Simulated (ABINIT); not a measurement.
## Tellurium (P3_121, 3 atoms a cell): G0W0 in ABINIT against the wavefunction cutoff in GW

How does the gap of Tellurium (P3_121, 3 atoms a cell) converge in the wavefunction cutoff in GW?

Main program and level: ABINIT 10.8.3; PBE and many-body steps on it, plane waves.

The database entry behind the starting cell differs from later determinations by our own check (inner coordinate of an old entry), so it need not match the best structure at ambient conditions.

### Step 1. Starting point

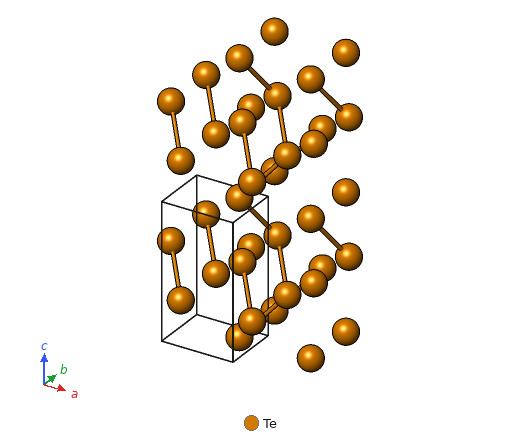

The starting structure, seen slightly off an axis (tellurium orange). 2×2×2 cells are drawn. Bonds to atoms that aren't drawn are left out. Some periodic images of atoms are drawn too.

The cell and positions come from the Crystallography Open Database and are kept as given unless a step says otherwise. Spin-orbit coupling is left out unless a step names it.

### Step 2. Screening, 3×3×2 mesh, 100 bands, screening to 130.6 eV

This step: ABINIT 10.8.3; RPA screening on PBE, plane waves, norm-conserving pseudopotentials.

The RPA dielectric matrix is built and inverted for each q.

run.abi

```
acell 3*1.0 Angstrom
rprim 
  4.454000000025 -0.000000000006 0.000000000000
  -2.227000000008 3.857277148481 0.000000000000
  0.000000000000 0.000000000000 5.924000000000
ntypat 1
znucl 52
natom 3
typat 1 1 1
xred 
  0.269000000000 0.000000000000 0.333333333333
  0.000000000000 0.269000000000 0.666666666667
  0.731000000000 0.731000000000 -0.000000000000
pp_dirpath "pseudos"
pseudos "Te.upf"
ecut 34
ngkpt 3 3 2
nshiftk 1
shiftk 0 0 0
kptopt 1
chksymbreak 0
istwfk *1
occopt 1
irdwfk 1
optdriver 3
nband 100
ecuteps 4.8
inclvkb 2
awtr 1
symchi 1
ecutwfn 10.2
indata_prefix "in"
outdata_prefix "out"
tmpdata_prefix "tmp"
```

The run is started by

```console
$ OMP_NUM_THREADS=1 mpirun -n 4 abinit run.abi > log
```

The log of the run:

```text
.Version 10.8.3 of ABINIT. v10.8.2 released Aug 2026.

 Symmetries : space group P3_1 2 1 (#152); Bravais hP (primitive hexag.)
[... echo of the input left out ...]
== DATASET  1 ==================================================================
-   mpi_nproc: 4, omp_nthreads: 1 (-1 if OMP is not activated)

--- !DatasetInfo
iteration_state: {dtset: 1, }
dimensions: {natom: 3, nkpt: 6, mband: 100, nsppol: 1, nspinor: 1, nspden: 1, mpw: 1086, }
cutoff_energies: {ecut:  10.2, pawecutdg:  -1.0, }
electrons: {nelect:   4.80000000E+01, charge:   0.00000000E+00, occopt:   1.00000000E+00, tsmear:   1.00000000E-02, }

 SCREENING: Calculation of the susceptibility and dielectric matrices

 Based on a program developped by R.W. Godby, V. Olevano, G. Onida, and L. Reining.
 Incorporated in ABINIT by V. Olevano, G.-M. Rignanese, and M. Torrent.
.Using double precision arithmetic ; gwpc =  8

[... cell and pseudopotentials left out ...]
--------------------------------------------------------------------------------

 ==== K-mesh for the wavefunctions ====
 Number of points in the irreducible wedge :     6
[... list of points left out ...]
 Together with  6 symmetry operations and time-reversal symmetry
 yields    18 points in the full Brillouin Zone.

 ==== Q-mesh for the screening function ====
 Number of points in the irreducible wedge :     6
[... list of points left out ...]
 Together with  6 symmetry operations and time-reversal symmetry
 yields    18 points in the full Brillouin Zone.

 setmesh: FFT mesh size selected  =    18x   18x   27
          total number of points  =         8748

 vcoul_init : cutoff-mode = AUXILIARY_FUNCTION
 q-points for optical limit:   1
     1)      0.000010    0.000020    0.000030

- screening: taking advantage of time-reversal symmetry
- Maximum band index for partially occupied states nbvw = 24
- Remaining bands to be divided among processors   nbcw = 76
- Number of bands treated by each node ~19

 Number of electrons calculated from density =   44.7444; Expected =   48.0000
 average of density, n =  0.065147
 r_s =    1.5417
 omega_plasma =   24.6209 [eV]

 calculating chi0 at frequencies [eV] :
  1    0.000000E+00    0.000000E+00
  2    0.000000E+00    2.462089E+01

--------------------------------------------------------------------------------
  q-point number  1        q = ( 0.000000, 0.000000, 0.000000) [r.l.u.]
--------------------------------------------------------------------------------
[... chi0 elements left out ...]
 For q-point:  0.000010 0.000020 0.000030
  dielectric constant =   1.64837E+03
  dielectric constant without local fields =   2.09907E+03

  Average fulfillment of the sum rule on Im[epsilon] for q-point    1 :     56.98  [%]
[... wings left out ...]
  q-point number  2        q = ( 0.333333, 0.000000, 0.000000) [r.l.u.]
--------------------------------------------------------------------------------
[... chi0 elements left out ...]
  Average fulfillment of the sum rule on Im[epsilon] for q-point    2 :     70.97  [%]

 [... 4 further q-points ...]
```

The job ended after 14 s (4 MPI ranks of Arm Neoverse V1, shared host; peak memory 0.4 GiB).

This step gave:

- ε∞ with local fields, on this mesh, along the program's q direction: 1648
- the same without local fields: 2099
- plasma frequency: 24.62 eV
- plane waves in the screening matrix: 329

Local fields lower ε∞ by 21 %. The value itself is an artefact of the mesh, where one narrow direct gap carries too much weight.

### Step 3. 10.2 Ha

This step: G0W0 on PBE, plane waves, norm-conserving pseudopotentials.

Changes to run.abi since step 2:

```diff
@@ -24,8 +24,17 @@
 irdwfk 1
-optdriver 3
+optdriver 4
 nband 100
+gwcalctyp 0
+ecutsigx 10.2
+symsigma 1
+nkptgw 2
+kptgw 
+  0.3333333333 0.3333333333 0.5000000000
+  0.0000000000 0.0000000000 0.0000000000
+bdgw 
+  23 27
+  22 26
 ecuteps 4.8
-inclvkb 2
-awtr 1
-symchi 1
+irdscr 1
+ppmodel 1
 ecutwfn 10.2
```

The log of the run:

```text
.Version 10.8.3 of ABINIT. v10.8.2 released Aug 2026.

 Symmetries : space group P3_1 2 1 (#152); Bravais hP (primitive hexag.)
[... echo of the input left out ...]
== DATASET  1 ==================================================================
-   mpi_nproc: 4, omp_nthreads: 1 (-1 if OMP is not activated)

--- !DatasetInfo
iteration_state: {dtset: 1, }
dimensions: {natom: 3, nkpt: 6, mband: 100, nsppol: 1, nspinor: 1, nspden: 1, mpw: 1086, }
cutoff_energies: {ecut:  10.2, pawecutdg:  -1.0, }
electrons: {nelect:   4.80000000E+01, charge:   0.00000000E+00, occopt:   1.00000000E+00, tsmear:   1.00000000E-02, }

 SIGMA: Calculation of the GW corrections

 Based on a program developped by R.W. Godby, V. Olevano, G. Onida, and L. Reining.
 Incorporated in ABINIT by V. Olevano, G.-M. Rignanese, and M. Torrent.
.Using double precision arithmetic ; gwpc =  8

[... cell and pseudopotentials left out ...]
--------------------------------------------------------------------------------

 ==== K-mesh for the wavefunctions ====
 Number of points in the irreducible wedge :     6
[... list of points left out ...]
 Together with  6 symmetry operations and time-reversal symmetry
 yields    18 points in the full Brillouin Zone.

 ==== Q-mesh for screening function ====
 Number of points in the irreducible wedge :     6
[... list of points left out ...]
 Together with  6 symmetry operations and time-reversal symmetry
 yields    18 points in the full Brillouin Zone.

 vcoul_init : cutoff-mode = AUXILIARY_FUNCTION
 q-points for optical limit:   1
     1)      0.000010    0.000020    0.000030
 setmesh: FFT mesh size selected  =    24x   24x   36
          total number of points  =        20736

 Number of electrons calculated from density =   44.7444; Expected =   48.0000
 average of density, n =  0.065147
 r_s =    1.5417
 omega_plasma =   24.6209 [eV]

 === KS Band Gaps ===
  >>>> For spin  1
   Minimum direct gap =   0.1738 [eV], located at k-point      :   0.3333  0.3333  0.5000
   Fundamental gap    =   0.1738 [eV], Top of valence bands at :   0.3333  0.3333  0.5000
                                       Bottom of conduction at :   0.3333  0.3333  0.5000
 SIGMA fundamental parameters:
 PLASMON POLE MODEL  1
 number of plane-waves for SigmaX                 1037
 number of plane-waves for SigmaC and W            329
 number of plane-waves for wavefunctions          1037
 number of bands                                   100
 number of independent spin polarizations            1
 number of spinorial components                      1
 number of k-points in IBZ                           6
 number of q-points in IBZ                           6
 number of symmetry operations                       6
 number of k-points in BZ                           18
 number of q-points in BZ                           18
 number of frequencies for dSigma/dE                 9
 frequency step for dSigma/dE [eV]                0.25
 number of omega for Sigma on real axis              0
 max omega for Sigma on real axis  [eV]           0.00
 zcut for avoiding poles [eV]                     0.10

 EPSILON^-1 parameters (SCR file):
 dimension of the eps^-1 matrix on file            329
 dimension of the eps^-1 matrix used               329
 number of plane-waves for wavefunctions          1037
 number of bands                                   100
 number of q-points in IBZ                           6
 number of frequencies                               2
 number of real frequencies                          1
 number of imag frequencies                          1

 matrix elements of self-energy operator (all in [eV])

 Perturbative Calculation

--- !SelfEnergy_ee
iteration_state: {dtset: 1, }
kpoint     : [   0.333,    0.333,    0.500, ]
spin       : 1
KS_gap     :    0.174
QP_gap     :    0.511
Delta_QP_KS:    0.337
data: !SigmaeeData |
     Band     E0 <VxcDFT>   SigX SigC(E0)      Z dSigC/dE  Sig(E)    E-E0       E
       23   4.683 -12.514 -14.503   1.505   0.784  -0.276 -12.893  -0.379   4.304
       24   4.683 -12.514 -14.503   1.505   0.784  -0.276 -12.893  -0.379   4.304
       25   4.857 -12.041  -9.367  -2.727   0.787  -0.271 -12.083  -0.042   4.815
       26   6.003 -11.897  -9.085  -2.914   0.786  -0.272 -11.978  -0.080   5.923
       27   6.003 -11.897  -9.085  -2.914   0.786  -0.272 -11.978  -0.080   5.923

--- !SelfEnergy_ee
iteration_state: {dtset: 1, }
kpoint     : [   0.000,    0.000,    0.000, ]
spin       : 1
KS_gap     :    1.861
QP_gap     :    2.175
Delta_QP_KS:    0.314
data: !SigmaeeData |
     Band     E0 <VxcDFT>   SigX SigC(E0)      Z dSigC/dE  Sig(E)    E-E0       E
       22   3.007 -11.594 -14.293   2.197   0.776  -0.289 -11.983  -0.389   2.618
       23   3.007 -11.594 -14.293   2.197   0.776  -0.289 -11.983  -0.389   2.618
       24   3.836 -11.825 -14.477   2.086   0.778  -0.285 -12.266  -0.441   3.395
       25   5.696 -12.258  -9.641  -2.779   0.782  -0.279 -12.384  -0.127   5.570
       26   5.696 -12.258  -9.641  -2.779   0.782  -0.279 -12.384  -0.127   5.570

== END DATASET(S) ==============================================================
================================================================================

 -outvars: echo values of variables after computation  --------
           etotal      0.0000000000E+00
            nband         100
             nkpt           6
          spgroup         152
 [... the other variables as echoed above ...]

 Calculation completed.
```

The job ended after 11 s (4 MPI ranks; peak memory 0.49 GiB; 42 s of CPU time).

Numbers from this step:

```yaml
g0w0_gap_on_the_points_computed: 0.5110 eV
starting_gap_on_the_mesh: 0.1739 eV
k_of_the_valence_top: 0.3333, 0.3333, 0.5
k_of_the_conduction_bottom: 0.3333, 0.3333, 0.5
z_at_the_valence_top: 0.784
z_at_the_conduction_bottom: 0.787
least_direct_g0w0_gap_on_the_computed_points: 0.5110 eV
```

### Step 4. Screening, 3×3×2 mesh, 100 bands, screening to 130.6 eV

This step: RPA screening on PBE, plane waves, norm-conserving pseudopotentials.

Changes to run.abi since step 3:

```diff
@@ -24,18 +24,9 @@
 irdwfk 1
-optdriver 4
+optdriver 3
 nband 100
-gwcalctyp 0
-ecutsigx 10.2
-symsigma 1
-nkptgw 2
-kptgw 
-  0.3333333333 0.3333333333 0.5000000000
-  0.0000000000 0.0000000000 0.0000000000
-bdgw 
-  23 27
-  22 26
 ecuteps 4.8
-irdscr 1
-ppmodel 1
-ecutwfn 10.2
+inclvkb 2
+awtr 1
+symchi 1
+ecutwfn 17
 indata_prefix "in"
```

The log of the run:

```text
.Version 10.8.3 of ABINIT. v10.8.2 released Aug 2026.

 Symmetries : space group P3_1 2 1 (#152); Bravais hP (primitive hexag.)
[... echo of the input left out ...]
== DATASET  1 ==================================================================
-   mpi_nproc: 4, omp_nthreads: 1 (-1 if OMP is not activated)

--- !DatasetInfo
iteration_state: {dtset: 1, }
dimensions: {natom: 3, nkpt: 6, mband: 100, nsppol: 1, nspinor: 1, nspden: 1, mpw: 2336, }
cutoff_energies: {ecut:  17.0, pawecutdg:  -1.0, }
electrons: {nelect:   4.80000000E+01, charge:   0.00000000E+00, occopt:   1.00000000E+00, tsmear:   1.00000000E-02, }

 SCREENING: Calculation of the susceptibility and dielectric matrices

 Based on a program developped by R.W. Godby, V. Olevano, G. Onida, and L. Reining.
 Incorporated in ABINIT by V. Olevano, G.-M. Rignanese, and M. Torrent.
.Using double precision arithmetic ; gwpc =  8

[... cell and pseudopotentials left out ...]
--------------------------------------------------------------------------------

 ==== K-mesh for the wavefunctions ====
 Number of points in the irreducible wedge :     6
[... list of points left out ...]
 Together with  6 symmetry operations and time-reversal symmetry
 yields    18 points in the full Brillouin Zone.

 ==== Q-mesh for the screening function ====
 Number of points in the irreducible wedge :     6
[... list of points left out ...]
 Together with  6 symmetry operations and time-reversal symmetry
 yields    18 points in the full Brillouin Zone.

 setmesh: FFT mesh size selected  =    24x   24x   36
          total number of points  =        20736

 vcoul_init : cutoff-mode = AUXILIARY_FUNCTION
 q-points for optical limit:   1
     1)      0.000010    0.000020    0.000030

- screening: taking advantage of time-reversal symmetry
- Maximum band index for partially occupied states nbvw = 24
- Remaining bands to be divided among processors   nbcw = 76
- Number of bands treated by each node ~19

 Number of electrons calculated from density =   47.6701; Expected =   48.0000
 average of density, n =  0.069407
 r_s =    1.5095
 omega_plasma =   25.4131 [eV]

 calculating chi0 at frequencies [eV] :
  1    0.000000E+00    0.000000E+00
  2    0.000000E+00    2.541308E+01

--------------------------------------------------------------------------------
  q-point number  1        q = ( 0.000000, 0.000000, 0.000000) [r.l.u.]
--------------------------------------------------------------------------------
[... chi0 elements left out ...]
 For q-point:  0.000010 0.000020 0.000030
  dielectric constant =   1.64769E+03
  dielectric constant without local fields =   2.09744E+03

  Average fulfillment of the sum rule on Im[epsilon] for q-point    1 :     54.28  [%]
[... wings left out ...]
  q-point number  2        q = ( 0.333333, 0.000000, 0.000000) [r.l.u.]
--------------------------------------------------------------------------------
[... chi0 elements left out ...]
  Average fulfillment of the sum rule on Im[epsilon] for q-point    2 :     62.26  [%]

 [... 4 further q-points ...]
```

Elapsed: 21 s, on 4 MPI ranks; peak memory 0.64 GiB; 82 s of CPU time.

This step gave:

| Property | Result |
| --- | --- |
| ε∞ with local fields, on this mesh, along the program's q direction | 1648 |
| the same without local fields | 2097 |
| plasma frequency | 25.41 eV |
| plane waves in the screening matrix | 329 |

### Step 5. 17 Ha

The self-energy is evaluated for the states that the input lists, and the levels follow from it, in one-shot runs by the linearised quasiparticle equation.

This step: G0W0 on PBE, plane waves, norm-conserving pseudopotentials.

Changes to run.abi since step 4:

```diff
@@ -24,8 +24,17 @@
 irdwfk 1
-optdriver 3
+optdriver 4
 nband 100
+gwcalctyp 0
+ecutsigx 17
+symsigma 1
+nkptgw 2
+kptgw 
+  0.3333333333 0.3333333333 0.5000000000
+  0.0000000000 0.0000000000 0.0000000000
+bdgw 
+  23 27
+  22 26
 ecuteps 4.8
-inclvkb 2
-awtr 1
-symchi 1
+irdscr 1
+ppmodel 1
 ecutwfn 17
```

The log of the run:

```text
.Version 10.8.3 of ABINIT. v10.8.2 released Aug 2026.

 Symmetries : space group P3_1 2 1 (#152); Bravais hP (primitive hexag.)
[... echo of the input left out ...]
== DATASET  1 ==================================================================
-   mpi_nproc: 4, omp_nthreads: 1 (-1 if OMP is not activated)

--- !DatasetInfo
iteration_state: {dtset: 1, }
dimensions: {natom: 3, nkpt: 6, mband: 100, nsppol: 1, nspinor: 1, nspden: 1, mpw: 2336, }
cutoff_energies: {ecut:  17.0, pawecutdg:  -1.0, }
electrons: {nelect:   4.80000000E+01, charge:   0.00000000E+00, occopt:   1.00000000E+00, tsmear:   1.00000000E-02, }

 SIGMA: Calculation of the GW corrections

 Based on a program developped by R.W. Godby, V. Olevano, G. Onida, and L. Reining.
 Incorporated in ABINIT by V. Olevano, G.-M. Rignanese, and M. Torrent.
.Using double precision arithmetic ; gwpc =  8

[... cell and pseudopotentials left out ...]
--------------------------------------------------------------------------------

 ==== K-mesh for the wavefunctions ====
 Number of points in the irreducible wedge :     6
[... list of points left out ...]
 Together with  6 symmetry operations and time-reversal symmetry
 yields    18 points in the full Brillouin Zone.

 ==== Q-mesh for screening function ====
 Number of points in the irreducible wedge :     6
[... list of points left out ...]
 Together with  6 symmetry operations and time-reversal symmetry
 yields    18 points in the full Brillouin Zone.

 vcoul_init : cutoff-mode = AUXILIARY_FUNCTION
 q-points for optical limit:   1
     1)      0.000010    0.000020    0.000030
 setmesh: FFT mesh size selected  =    27x   27x   45
          total number of points  =        32805

 Number of electrons calculated from density =   47.6701; Expected =   48.0000
[...]
number of omega for Sigma on real axis              0
 max omega for Sigma on real axis  [eV]           0.00
 zcut for avoiding poles [eV]                     0.10

 EPSILON^-1 parameters (SCR file):
 dimension of the eps^-1 matrix on file            329
 dimension of the eps^-1 matrix used               329
 number of plane-waves for wavefunctions          2247
 number of bands                                   100
 number of q-points in IBZ                           6
 number of frequencies                               2
 number of real frequencies                          1
 number of imag frequencies                          1

 matrix elements of self-energy operator (all in [eV])

 Perturbative Calculation

--- !SelfEnergy_ee
iteration_state: {dtset: 1, }
kpoint     : [   0.333,    0.333,    0.500, ]
spin       : 1
KS_gap     :    0.174
QP_gap     :    0.482
Delta_QP_KS:    0.308
data: !SigmaeeData |
     Band     E0 <VxcDFT>   SigX SigC(E0)      Z dSigC/dE  Sig(E)    E-E0       E
       23   4.683 -12.353 -14.438   1.498   0.784  -0.275 -12.813  -0.461   4.222
       24   4.683 -12.353 -14.438   1.498   0.784  -0.275 -12.813  -0.461   4.222
       25   4.857 -11.858  -9.304  -2.748   0.787  -0.271 -12.011  -0.153   4.704
[...]
--- !SelfEnergy_ee
iteration_state: {dtset: 1, }
kpoint     : [   0.000,    0.000,    0.000, ]
spin       : 1
KS_gap     :    1.861
QP_gap     :    2.163
Delta_QP_KS:    0.302
data: !SigmaeeData |
     Band     E0 <VxcDFT>   SigX SigC(E0)      Z dSigC/dE  Sig(E)    E-E0       E
[...]
25   5.696 -12.099  -9.579  -2.800   0.782  -0.279 -12.318  -0.219   5.477
       26   5.696 -12.099  -9.579  -2.800   0.782  -0.279 -12.318  -0.219   5.477

== END DATASET(S) ==============================================================
================================================================================

 -outvars: echo values of variables after computation  --------
           etotal      0.0000000000E+00
            nband         100
             nkpt           6
          spgroup         152
 [... the other variables as echoed above ...]

 Calculation completed.
```

Wall time 11 s (4 MPI ranks); peak memory 0.63 GiB.

Numbers from this step:

| Item | Value |
| --- | --- |
| G0W0 gap on the points computed | 0.4820 eV |
| starting gap on the mesh | 0.1739 eV |
| k of the valence top | 0.3333, 0.3333, 0.5 |
| k of the conduction bottom | 0.3333, 0.3333, 0.5 |
| Z at the valence top | 0.784 |
| Z at the conduction bottom | 0.787 |
| least direct G0W0 gap on the computed points | 0.4820 eV |

The gap on the mesh goes from 0.17 eV to 0.48 eV, a correction of +0.31 eV.

[end of part 1 of 2]

[Paths, hosts, dates, memory and timing lines, banners, echoed tables and standing remarks are left out of the program output.]

[Logs are printed without paths, hosts, clocks, repeated set-up lines and the standing remarks that a program may print on its own settings, such as how far it seeks lower states.]

[Runs of the session that timed out or met a known fault of the program may be left out.]

[Hosts, paths, dates, database ids (printed as entryN), source tags and the programs' standing remarks are cut or masked in the printed files.]

[G0W0 gaps are taken among the corrected bands and points alone; a level outside them can change the order at an edge.]

[Where the unnamed code stands beside ABINIT at settings called matched, ABINIT's density can come from a denser mesh and the files from another edition; pairs whose starting gaps differed by over 0.03 eV were left out, so agreement reads better than it is.]
